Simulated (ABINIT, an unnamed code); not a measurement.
# A GW chain in ABINIT: LiBH4 (F-43m), part 2 of 3

Aim: the G0W0 gap of LiBH4 (F-43m) on PBEsol, step by step.

ABINIT 10.8.3.22 (patched build); PBEsol and many-body steps on it, plane waves. Known limits of the many-body steps: not at the basis limit; coarse k mesh.

So far. Step 2 (Ground state): The gap is indirect, with the least direct gap 0.31 eV higher.

### Step 3. Bands along the symmetry lines

Level of this step: DFT, PBEsol, plane waves, norm-conserving pseudopotentials (ABINIT).

The cheap functional maps the bands first; the places of the edges decide which points the dearer methods must see.

Input file run.abi:

```
acell 3*1.0 Angstrom
rprim 
  0.000000000000 2.855319000000 2.855319000000
  2.855319000000 0.000000000000 2.855319000000
  2.855319000000 2.855319000000 -0.000000000000
ntypat 3
znucl 3 5 1
natom 6
typat 1 2 3 3 3 3
xred 
  0.000000000000 0.000000000000 0.000000000000
  0.500000000000 0.500000000000 0.500000000000
  0.376786667500 0.376786667500 0.376786667500
  0.869639997500 0.376786667500 0.376786667500
  0.376786667500 0.376786667500 0.869639997500
  0.376786667500 0.869639997500 0.376786667500
pp_dirpath "pseudos"
pseudos "Li.upf, B.upf, H.upf"
ecut 34
iscf -2
irdden 1
kptopt 0
nkpt 50
kpt 
  0.00000000 0.00000000 0.00000000
  -0.06250000 -0.06250000 0.00000000
  -0.12500000 -0.12500000 0.00000000
  -0.18750000 -0.18750000 0.00000000
  -0.25000000 -0.25000000 0.00000000
  -0.31250000 -0.31250000 0.00000000
  -0.37500000 -0.37500000 0.00000000
  -0.43750000 -0.43750000 0.00000000
  -0.50000000 -0.50000000 0.00000000
  -0.48437500 -0.48437500 0.03125000
  -0.46875000 -0.46875000 0.06250000
  -0.45312500 -0.45312500 0.09375000
  -0.43750000 -0.43750000 0.12500000
  -0.42187500 -0.42187500 0.15625000
  -0.40625000 -0.40625000 0.18750000
  -0.39062500 -0.39062500 0.21875000
  -0.37500000 -0.37500000 0.25000000
  -0.37500000 0.00000000 0.37500000
  -0.32812500 0.00000000 0.32812500
  -0.28125000 0.00000000 0.28125000
  -0.23437500 0.00000000 0.23437500
  -0.18750000 0.00000000 0.18750000
  -0.14062500 0.00000000 0.14062500
  -0.09375000 0.00000000 0.09375000
  -0.04687500 0.00000000 0.04687500
  0.00000000 0.00000000 0.00000000
  0.00000000 0.00000000 0.06250000
  0.00000000 0.00000000 0.12500000
  0.00000000 0.00000000 0.18750000
  0.00000000 0.00000000 0.25000000
  0.00000000 0.00000000 0.31250000
  0.00000000 0.00000000 0.37500000
  0.00000000 0.00000000 0.43750000
  -0.00000000 0.00000000 0.50000000
  -0.06250000 -0.03125000 0.46875000
  -0.12500000 -0.06250000 0.43750000
  -0.18750000 -0.09375000 0.40625000
  -0.25000000 -0.12500000 0.37500000
  -0.31250000 -0.15625000 0.34375000
  -0.37500000 -0.18750000 0.31250000
  -0.43750000 -0.21875000 0.28125000
  -0.50000000 -0.25000000 0.25000000
  -0.50000000 -0.28125000 0.21875000
  -0.50000000 -0.31250000 0.18750000
  -0.50000000 -0.34375000 0.15625000
  -0.50000000 -0.37500000 0.12500000
  -0.50000000 -0.40625000 0.09375000
  -0.50000000 -0.43750000 0.06250000
  -0.50000000 -0.46875000 0.03125000
  -0.50000000 -0.50000000 0.00000000
istwfk *1
nband 12
nbdbuf 2
tolwfr 1e-08
nstep 40
prtwf 0
prtvol 0
indata_prefix "in"
outdata_prefix "out"
tmpdata_prefix "tmp"
```

On the command line:

```sh
> abinit run.abi > log
```

Numbers of over 12 decimals in the logs are rounded to 6 here.

The log of the run:

```text
.Version 10.8.3.22 of ABINIT. v10.8.2 released Aug 2026.

 Symmetries : space group F-4 3 m (#216); Bravais cF (face-center cubic)
[... echo of the input left out ...]
== DATASET  1 ==================================================================
-   mpi_nproc: 1, omp_nthreads: -1 (-1 if OMP is not activated)

--- !DatasetInfo
iteration_state: {dtset: 1, }
dimensions: {natom: 6, nkpt: 50, mband: 12, nsppol: 1, nspinor: 1, nspden: 1, mpw: 3004, }
cutoff_energies: {ecut:  34.0, pawecutdg:  -1.0, }
electrons: {nelect:   1.00000000E+01, charge:   0.00000000E+00, occopt:   1.00000000E+00, tsmear:   1.00000000E-02, }

 Real(R)+Recip(G) space primitive vectors, cartesian coordinates (Bohr,Bohr^-1):
 R(1)=  0.0000000  5.3957709  5.3957709  G(1)= -0.0926652  0.0926652  0.0926652
 R(2)=  5.3957709  0.0000000  5.3957709  G(2)=  0.0926652 -0.0926652  0.0926652
 R(3)=  5.3957709  5.3957709  0.0000000  G(3)=  0.0926652  0.0926652 -0.0926652
 Unit cell volume ucvol=  3.1418866E+02 bohr^3
 Angles (23,13,12)=  6.00000000E+01  6.00000000E+01  6.00000000E+01 degrees

 getcut: wavevector=  0.0000  0.0000  0.0000  ngfft=  45  45  45
         ecut(hartree)=     34.000   => boxcut(ratio)=   2.19674

--- Pseudopotential description ------------------------------------------------
- Li Generated using ONCVPSP code by D. R. Hamann
-  3.00000   3.00000  180301                  znucl, zion, pspdat
12 -116133 1 -1 1944                          pspcod,pspxc,lmax,lloc,mmax
     nproj     2     2
  pspatm : epsatm=    2.60875052
         --- l  ekb(1:nproj) -->
             0   -4.855856   -1.482423
             1   -2.171544   -0.427615
 pspatm: atomic psp has been read  and splines computed

- B Generated using ONCVPSP code by D. R. Hamann
-  5.00000   3.00000  180301                  znucl, zion, pspdat
12 -116133 1 -1 1534                          pspcod,pspxc,lmax,lloc,mmax
     nproj     2     2
  pspatm : epsatm=    3.20154509
         --- l  ekb(1:nproj) -->
             0    8.466603    1.247630
[...]
pspatm: atomic psp has been read  and splines computed

- H Generated using ONCVPSP code by D. R. Hamann
-  1.00000   1.00000  180301                  znucl, zion, pspdat
12 -116133 1 -1 1180                          pspcod,pspxc,lmax,lloc,mmax
     nproj     2     1
  pspatm : epsatm=    0.35585368
         --- l  ekb(1:nproj) -->
[...]
1   -0.494138
 pspatm: atomic psp has been read  and splines computed

--------------------------------------------------------------------------------

================================================================================
 prteigrs : about to open file out_EIG
 Non-SCF case, kpt    1 (  0.00000  0.00000  0.00000), residuals and eigenvalues=
  1.55E-09  9.14E-10  2.12E-09  2.63E-09  4.54E-09  3.80E-09  1.94E-09  4.75E-09
  7.99E-09  7.89E-09  2.89E-09  7.67E-09
[...]
2.01E-09  2.34E-09  4.03E-09  3.22E-09  8.69E-09  7.29E-09  4.56E-09  4.14E-09
  7.44E-09  1.40E-09  6.37E-05  2.33E-07
[...]
Non-SCF case, kpt   49 ( -0.50000 -0.46875  0.03125), residuals and eigenvalues=
[...]
Non-SCF case, kpt   50 ( -0.50000 -0.50000  0.00000), residuals and eigenvalues=
[...]
-1.6750E+00 -2.8561E-01 -2.0120E-01 -1.0646E-01 -1.0646E-01  1.5164E-01
  1.8441E-01  3.3762E-01  3.4702E-01  3.4702E-01  4.6918E-01  4.6918E-01

--- !ResultsGS
iteration_state: {dtset: 1, }
comment   : Summary of ground state results
lattice_vectors:
- [  0.0000000,   5.3957709,   5.3957709, ]
- [  5.3957709,   0.0000000,   5.3957709, ]
- [  5.3957709,   5.3957709,  -0.0000000, ]
lattice_lengths: [   7.63077,    7.63077,    7.63077, ]
lattice_angles: [ 60.000,  60.000,  60.000, ] # degrees, (23, 13, 12)
lattice_volume:   3.1418866E+02
convergence: {deltae:  0.000E+00, res2:  0.000E+00, residm:  9.980E-09, diffor:  0.000E+00, }
etotal    :  -1.24486064E+01
entropy   :   0.00000000E+00
fermie    :  -7.08920318E-02
cartesian_stress_tensor: null
pressure_GPa: null
xred      :
- [  0.0000E+00,   0.0000E+00,   0.0000E+00, Li]
- [  5.0000E-01,   5.0000E-01,   5.0000E-01,  B]
- [  3.7679E-01,   3.7679E-01,   3.7679E-01,  H]
- [  8.6964E-01,   3.7679E-01,   3.7679E-01,  H]
- [  3.7679E-01,   3.7679E-01,   8.6964E-01,  H]
- [  3.7679E-01,   8.6964E-01,   3.7679E-01,  H]
cartesian_forces: null
force_length_stats: {min: null, max: null, mean: null, }

 Integrated electronic density in atomic spheres:
 ------------------------------------------------
 Atom  Sphere_radius  Integrated_density
[...]
================================================================================

 ----iterations are completed or convergence reached----

 Mean square residual over all n,k,spin=   44.308E-10; max=  99.797E-10
 reduced coordinates (array xred) for    6 atoms
[...]
0.376786667500      0.376786667500      0.869639997500
       0.376786667500      0.869639997500      0.376786667500

 cartesian coordinates (angstrom) at end:
[...]
length scales=  1.889726125908  1.889726125908  1.889726125908 bohr
              =  1.000000000000  1.000000000000  1.000000000000 angstroms
 prteigrs : about to open file out_EIG
 Eigenvalues (hartree) for nkpt=  50  k points:
 kpt#   1, nband= 12, wtk=  1.00000, kpt=  0.0000  0.0000  0.0000 (reduced coord)
[...]
kpt#   2, nband= 12, wtk=  1.00000, kpt= -0.0625 -0.0625  0.0000 (reduced coord)
[...]
kpt#   3, nband= 12, wtk=  1.00000, kpt= -0.1250 -0.1250  0.0000 (reduced coord)
[...]
kpt#  49, nband= 12, wtk=  1.00000, kpt= -0.5000 -0.4687  0.0313 (reduced coord)
  -1.67500   -0.28561   -0.20100   -0.10702   -0.10650    0.15319    0.18539    0.33319
   0.34451    0.35032    0.46809    0.46865
 kpt#  50, nband= 12, wtk=  1.00000, kpt= -0.5000 -0.5000  0.0000 (reduced coord)
  -1.67499   -0.28561   -0.20120   -0.10646   -0.10646    0.15164    0.18441    0.33762
   0.34702    0.34702    0.46918    0.46918

== END DATASET(S) ==============================================================
================================================================================

 -outvars: echo values of variables after computation  --------
            nband          12
             nkpt          50
          spgroup         216
 [... the other variables as echoed above ...]

 Calculation completed.
```

Hardware: 1 MPI rank of Arm Neoverse V2, shared host.

This step gave:

```
gap                        : 5.992 eV
k of the valence top       : 0, 0, 0
k of the conduction bottom : 0, 0, 0.5
least direct gap           : 6.297 eV
```

The gap is 5.992 eV, as in the run before at this level.

Electronic bands along the path, in eV, zero at the top of the highest filled band; v1 is the highest filled band, c1 the lowest empty one:

```
    point     v4     v3     v2     v1    c1    c2     c3     c4
        Γ  -7.80   0.00   0.00   0.00  7.22  8.80   8.80   8.80
        X  -5.84  -3.55  -0.97  -0.97  6.06  6.95  11.12  11.37
        U  -5.92  -3.36  -1.37  -0.76  6.68  7.99   9.85  10.32
jump to K  -5.92  -3.36  -1.37  -0.76  6.68  7.99   9.85  10.32
        Γ  -7.80   0.00   0.00   0.00  7.22  8.80   8.80   8.80
        L  -6.53  -3.12  -0.30  -0.30  5.99  8.35   8.35  10.87
        W  -5.85  -3.38  -1.37  -0.99  7.74  8.11   8.97   9.32
        X  -5.84  -3.55  -0.97  -0.97  6.06  6.95  11.12  11.37
```

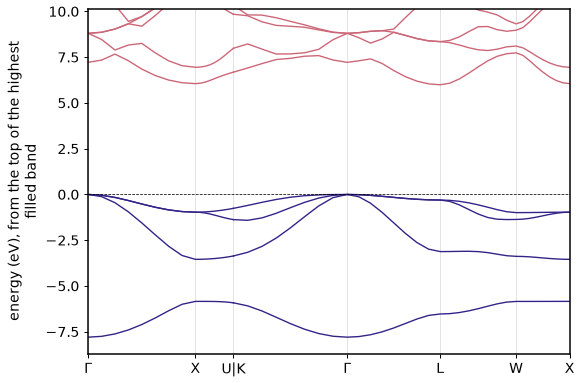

Electronic bands along the path; lines of filled and empty bands in two colours.

### Step 4. Empty states on the mesh, 4×4×4 mesh, 157 bands

The sums over transitions need many empty states on a uniform mesh; this step solves for them.

Input file run.abi:

```
acell 3*1.0 Angstrom
rprim 
  0.000000000000 2.855319000000 2.855319000000
  2.855319000000 0.000000000000 2.855319000000
  2.855319000000 2.855319000000 -0.000000000000
ntypat 3
znucl 3 5 1
natom 6
typat 1 2 3 3 3 3
xred 
  0.000000000000 0.000000000000 0.000000000000
  0.500000000000 0.500000000000 0.500000000000
  0.376786667500 0.376786667500 0.376786667500
  0.869639997500 0.376786667500 0.376786667500
  0.376786667500 0.376786667500 0.869639997500
  0.376786667500 0.869639997500 0.376786667500
pp_dirpath "pseudos"
pseudos "Li.upf, B.upf, H.upf"
ecut 34
ngkpt 4 4 4
nshiftk 1
shiftk 0 0 0
kptopt 1
chksymbreak 0
iscf -2
irdden 1
istwfk *1
nband 157
nbdbuf 14
tolwfr 1e-09
nstep 60
prtvol 0
indata_prefix "in"
outdata_prefix "out"
tmpdata_prefix "tmp"
```

On the command line:

```sh
> abinit run.abi > log
```

The log of the run:

```text
.Version 10.8.3.22 of ABINIT. v10.8.2 released Aug 2026.

 Symmetries : space group F-4 3 m (#216); Bravais cF (face-center cubic)
[... echo of the input left out ...]
== DATASET  1 ==================================================================
-   mpi_nproc: 1, omp_nthreads: -1 (-1 if OMP is not activated)

--- !DatasetInfo
iteration_state: {dtset: 1, }
dimensions: {natom: 6, nkpt: 8, mband: 157, nsppol: 1, nspinor: 1, nspden: 1, mpw: 2996, }
cutoff_energies: {ecut:  34.0, pawecutdg:  -1.0, }
electrons: {nelect:   1.00000000E+01, charge:   0.00000000E+00, occopt:   1.00000000E+00, tsmear:   1.00000000E-02, }

 Real(R)+Recip(G) space primitive vectors, cartesian coordinates (Bohr,Bohr^-1):
 R(1)=  0.0000000  5.3957709  5.3957709  G(1)= -0.0926652  0.0926652  0.0926652
 R(2)=  5.3957709  0.0000000  5.3957709  G(2)=  0.0926652 -0.0926652  0.0926652
 R(3)=  5.3957709  5.3957709  0.0000000  G(3)=  0.0926652  0.0926652 -0.0926652
 Unit cell volume ucvol=  3.1418866E+02 bohr^3
 Angles (23,13,12)=  6.00000000E+01  6.00000000E+01  6.00000000E+01 degrees

 getcut: wavevector=  0.0000  0.0000  0.0000  ngfft=  45  45  45
         ecut(hartree)=     34.000   => boxcut(ratio)=   2.19674

--- Pseudopotential description ------------------------------------------------
- Li Generated using ONCVPSP code by D. R. Hamann
-  3.00000   3.00000  180301                  znucl, zion, pspdat
12 -116133 1 -1 1944                          pspcod,pspxc,lmax,lloc,mmax
     nproj     2     2
  pspatm : epsatm=    2.60875052
         --- l  ekb(1:nproj) -->
             0   -4.855856   -1.482423
             1   -2.171544   -0.427615
 pspatm: atomic psp has been read  and splines computed

- B Generated using ONCVPSP code by D. R. Hamann
-  5.00000   3.00000  180301                  znucl, zion, pspdat
12 -116133 1 -1 1534                          pspcod,pspxc,lmax,lloc,mmax
     nproj     2     2
  pspatm : epsatm=    3.20154509
         --- l  ekb(1:nproj) -->
             0    8.466603    1.247630
[...]
pspatm: atomic psp has been read  and splines computed

- H Generated using ONCVPSP code by D. R. Hamann
-  1.00000   1.00000  180301                  znucl, zion, pspdat
12 -116133 1 -1 1180                          pspcod,pspxc,lmax,lloc,mmax
     nproj     2     1
  pspatm : epsatm=    0.35585368
         --- l  ekb(1:nproj) -->
[...]
1   -0.494138
 pspatm: atomic psp has been read  and splines computed

--------------------------------------------------------------------------------

================================================================================
 prteigrs : about to open file out_EIG
 Non-SCF case, kpt    1 (  0.00000  0.00000  0.00000), residuals and eigenvalues=
  7.97E-11  1.06E-10  3.64E-11  1.41E-10  7.48E-10  2.27E-10  3.57E-11  2.74E-11
  2.11E-10  2.37E-10  2.99E-11  4.65E-11  3.49E-10  1.68E-11  1.53E-10  1.54E-10
  6.00E-11  1.59E-10  6.22E-10  1.71E-11  1.77E-11  2.85E-10  2.45E-11  2.80E-11
[...]
2.39E-04  4.48E-04  2.32E-05  7.37E-05  3.58E-05
 -1.6750E+00 -3.5746E-01 -7.0892E-02 -7.0892E-02 -7.0892E-02  1.9439E-01
  2.5260E-01  2.5260E-01  2.5260E-01  3.2405E-01  3.8658E-01  3.8658E-01
  3.8658E-01  4.5468E-01  4.5468E-01  6.8373E-01  7.9495E-01  7.9495E-01
[...]
4.2119E+00  4.2119E+00  4.2544E+00  4.2544E+00  4.2544E+00  4.2785E+00
  4.3286E+00  4.3293E+00  4.3309E+00  4.3345E+00  4.3412E+00  4.3435E+00
  4.3444E+00
 prteigrs : prtvol=0 or 1, do not print more k-points.

--- !ResultsGS
iteration_state: {dtset: 1, }
comment   : Summary of ground state results
lattice_vectors:
- [  0.0000000,   5.3957709,   5.3957709, ]
- [  5.3957709,   0.0000000,   5.3957709, ]
- [  5.3957709,   5.3957709,  -0.0000000, ]
lattice_lengths: [   7.63077,    7.63077,    7.63077, ]
lattice_angles: [ 60.000,  60.000,  60.000, ] # degrees, (23, 13, 12)
lattice_volume:   3.1418866E+02
convergence: {deltae:  0.000E+00, res2:  0.000E+00, residm:  9.992E-10, diffor:  0.000E+00, }
etotal    :  -1.24486064E+01
entropy   :   0.00000000E+00
fermie    :  -7.08920318E-02
cartesian_stress_tensor: null
pressure_GPa: null
xred      :
- [  0.0000E+00,   0.0000E+00,   0.0000E+00, Li]
- [  5.0000E-01,   5.0000E-01,   5.0000E-01,  B]
- [  3.7679E-01,   3.7679E-01,   3.7679E-01,  H]
- [  8.6964E-01,   3.7679E-01,   3.7679E-01,  H]
- [  3.7679E-01,   3.7679E-01,   8.6964E-01,  H]
- [  3.7679E-01,   8.6964E-01,   3.7679E-01,  H]
cartesian_forces: null
force_length_stats: {min: null, max: null, mean: null, }

 Integrated electronic density in atomic spheres:
 ------------------------------------------------
 Atom  Sphere_radius  Integrated_density
[...]
================================================================================

 ----iterations are completed or convergence reached----

 Mean square residual over all n,k,spin=   30.907E-11; max=  99.921E-11
 reduced coordinates (array xred) for    6 atoms
[...]
0.376786667500      0.376786667500      0.869639997500
       0.376786667500      0.869639997500      0.376786667500

 cartesian coordinates (angstrom) at end:
    1      0.000000     0.000000     0.000000
    2      2.855319     2.855319     2.855319
    3      2.151692     2.151692     2.151692
    4      2.151692     3.558946     3.558946
    5      3.558946     3.558946     2.151692
    6      3.558946     2.151692     3.558946
 length scales=  1.889726125908  1.889726125908  1.889726125908 bohr
              =  1.000000000000  1.000000000000  1.000000000000 angstroms
 prteigrs : about to open file out_EIG
 Eigenvalues (hartree) for nkpt=   8  k points:
 kpt#   1, nband=157, wtk=  0.01563, kpt=  0.0000  0.0000  0.0000 (reduced coord)
[...]
3.84443    3.89112    3.89112    3.89112    4.05679    4.05679    4.16467    4.21194
   4.21194    4.21194    4.25436    4.25436    4.25436    4.27851    4.32857    4.32932
   4.33094    4.33449    4.34123    4.34347    4.34440
 prteigrs : prtvol=0 or 1, do not print more k-points.

== END DATASET(S) ==============================================================
================================================================================

 -outvars: echo values of variables after computation  --------
            nband         157
             nkpt           8
          spgroup         216
 [... the other variables as echoed above ...]

 Calculation completed.
```

This step gave:

```
gap                                                           : 5.992 eV
k of the valence top                                          : 0, 0, 0
k of the conduction bottom                                    : 0.5, 0, 0
least direct gap                                              : 6.297 eV
k points computed                                             : 8
lowest point of the top converged band, above the valence top : 113.4688 eV
```

On this mesh the gap is 5.992 eV.

### Step 5. Screening, 4×4×4 mesh, 143 bands, screening to 217.7 eV

The RPA dielectric matrix is built and inverted for each q.

This step: RPA screening on PBEsol, plane waves, norm-conserving pseudopotentials.

Edit run.abi of step 4 so:

```diff
@@ -24,10 +24,11 @@
 chksymbreak 0
-iscf -2
-irdden 1
 istwfk *1
-nband 157
-nbdbuf 14
-tolwfr 1e-09
-nstep 60
-prtvol 0
+occopt 1
+irdwfk 1
+optdriver 3
+nband 143
+ecuteps 8
+inclvkb 2
+awtr 1
+symchi 1
 indata_prefix "in"
```

On the command line:

```sh
> abinit run.abi > log
```

The log of the run:

```text
.Version 10.8.3.22 of ABINIT. v10.8.2 released Aug 2026.

 Symmetries : space group F-4 3 m (#216); Bravais cF (face-center cubic)
[... echo of the input left out ...]
== DATASET  1 ==================================================================
-   mpi_nproc: 1, omp_nthreads: -1 (-1 if OMP is not activated)

--- !DatasetInfo
iteration_state: {dtset: 1, }
dimensions: {natom: 6, nkpt: 8, mband: 143, nsppol: 1, nspinor: 1, nspden: 1, mpw: 2996, }
cutoff_energies: {ecut:  34.0, pawecutdg:  -1.0, }
electrons: {nelect:   1.00000000E+01, charge:   0.00000000E+00, occopt:   1.00000000E+00, tsmear:   1.00000000E-02, }

 SCREENING: Calculation of the susceptibility and dielectric matrices

 Based on a program developped by R.W. Godby, V. Olevano, G. Onida, and L. Reining.
 Incorporated in ABINIT by V. Olevano, G.-M. Rignanese, and M. Torrent.
.Using double precision arithmetic ; gwpc =  8

[... cell and pseudopotentials left out ...]
--------------------------------------------------------------------------------

 ==== K-mesh for the wavefunctions ====
 Number of points in the irreducible wedge :     8
[... list of points left out ...]
 Together with 24 symmetry operations and time-reversal symmetry
 yields    64 points in the full Brillouin Zone.

 ==== Q-mesh for the screening function ====
 Number of points in the irreducible wedge :     8
[... list of points left out ...]
 Together with 24 symmetry operations and time-reversal symmetry
 yields    64 points in the full Brillouin Zone.

 setmesh: FFT mesh size selected  =    30x   30x   30
          total number of points  =        27000

 vcoul_init : cutoff-mode = AUXILIARY_FUNCTION
 q-points for optical limit:   1
     1)      0.000010    0.000020    0.000030

- screening: taking advantage of time-reversal symmetry
- Maximum band index for partially occupied states nbvw = 5
- Remaining bands to be divided among processors   nbcw = 138
- Number of bands treated by each node ~138

 Number of electrons calculated from density =   10.0000; Expected =   10.0000
 average of density, n =  0.031828
 r_s =    1.9575
 omega_plasma =   17.2092 [eV]

 calculating chi0 at frequencies [eV] :
  1    0.000000E+00    0.000000E+00
  2    0.000000E+00    1.720919E+01

--------------------------------------------------------------------------------
  q-point number  1        q = ( 0.000000, 0.000000, 0.000000) [r.l.u.]
--------------------------------------------------------------------------------
[... chi0 elements left out ...]
 For q-point:  0.000010 0.000020 0.000030
  dielectric constant =   2.8986
  dielectric constant without local fields =   3.2703

  Average fulfillment of the sum rule on Im[epsilon] for q-point    1 :     90.20  [%]
[... wings left out ...]
  q-point number  2        q = ( 0.250000, 0.000000, 0.000000) [r.l.u.]
--------------------------------------------------------------------------------
[... chi0 elements left out ...]
  Average fulfillment of the sum rule on Im[epsilon] for q-point    2 :     94.74  [%]

 [... 6 further q-points ...]
```

Hardware: 1 MPI rank.

This step gave:

```
ε∞ with local fields, on this mesh, along the program's q direction : 2.899
the same without local fields                                       : 3.270
plasma frequency                                                    : 17.21 eV
plane waves in the screening matrix                                 : 331
```

Local fields lower ε∞ by 11 %. On a Γ-centred mesh this coarse the value itself is usually too large, while a short band sum pulls it down.

(Part 2 of 3 ends here.)

[Paths, hosts, dates, memory and timing lines, banners, echoed tables and standing remarks are left out of the program output.]

[Logs are printed without paths, hosts, clocks, repeated set-up lines and the standing remarks that a program may print on its own settings, such as how far it seeks lower states.]

[Runs of the session that timed out or met a known fault of the program may be left out.]

[Hosts, paths, dates, database ids (printed as entryN), source tags and the programs' standing remarks are cut or masked in the printed files.]

[G0W0 gaps are taken among the corrected bands and points alone; a level outside them can change the order at an edge.]

[Where the unnamed code stands beside ABINIT at settings called matched, ABINIT's density can come from a denser mesh and the files from another edition; pairs whose starting gaps differed by over 0.03 eV were left out, so agreement reads better than it is.]
